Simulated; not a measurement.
# Band structure of La₂O₃

La₂O₃ in the hexagonal space group P6/mmm; a = 6.303 Å and c = 3.252 Å. The plot shows bands taken from an r²SCAN calculation by the program (a plane-wave cutoff of 600 eV and 6 × 6 × 8 k-points). Dots are the computed points. Zero is the top of the valence band.

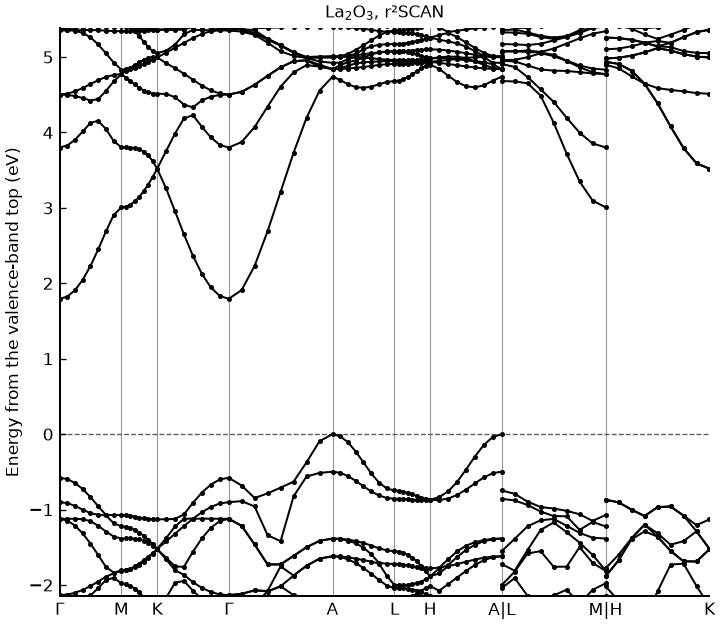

On the lines shown, the highest filled state is at A, the lowest empty one at Γ. That makes an indirect gap of 1.79 eV. Vertical transitions start at 2.37 eV, at Γ. The run says nothing on whether this crystal structure is the stable one.

```
point  highest filled (eV)  lowest empty (eV)  difference (eV)
    Γ                −0.58               1.79             2.37
    M                −1.07               3.01             4.08
    K                −1.13               3.52             4.65
    A                 0.00               4.74             4.74
    L                −0.75               4.68             5.43
    H                −0.87               4.90             5.77
```

Cost of the run (SCF, dense-mesh levels and bands, from a saved state, r2SCAN, La2O3, 5 atoms, k-mesh 6×6×8, cutoff 600 eV, dense mesh 12×12×14): 16 s of wall time on 4 threads of Arm Neoverse V2, shared host. The earlier runs whose files it reads are not counted.
